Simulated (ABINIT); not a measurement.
# The band structure of C

Diamond (C), cubic, space group Fd3̄m (No. 227), with a = 3.567 Å. The plot shows bands computed with LDA in ABINIT (a plane-wave cutoff of 1007 eV). Dots are the computed points. Zero is the top of the valence band.

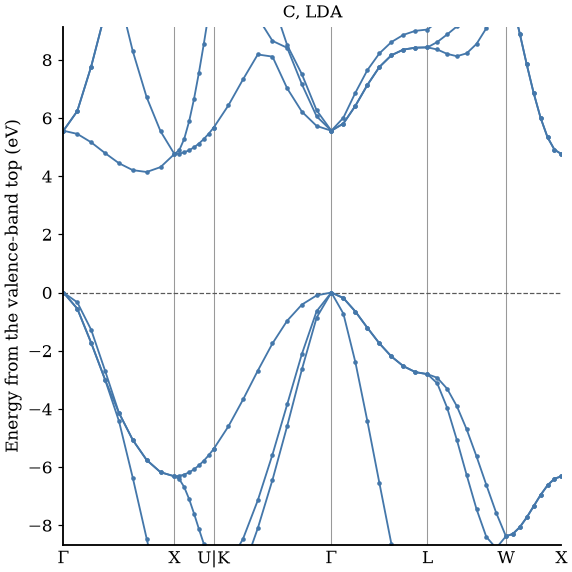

Along this path the valence-band top lies at Γ and the conduction-band bottom between X and Γ (about 25 % of the way from X). That makes an indirect gap of 4.14 eV. Vertical transitions start at 5.56 eV, at Γ. Gaps from LDA tend to fall short of measured ones, often by a third or more.

```
point  highest filled (eV)  lowest empty (eV)  difference (eV)
    Γ                 0.00               5.56             5.56
    X                −6.32               4.76            11.08
    U                −5.38               5.67            11.05
    K                −5.38               5.67            11.05
    L                −2.81               8.43            11.23
    W                −8.38              10.50            18.88
```

Some of these levels lie outside the frame of the plot.

Wall times in the study that this comes from, which may hold more runs than are used here (ABINIT, LDA, C, 2 atoms, cutoff 37 Ha), all on 1 thread of Arm Neoverse V1, shared host:

| run | k-mesh | wall time |
| --- | --- | --- |
| SCF | 10×10×10 | 7.5 s |
| bands | – | 5.4 s |

Each time is that of one step. Some steps read the files of earlier runs, which need not all be listed here.
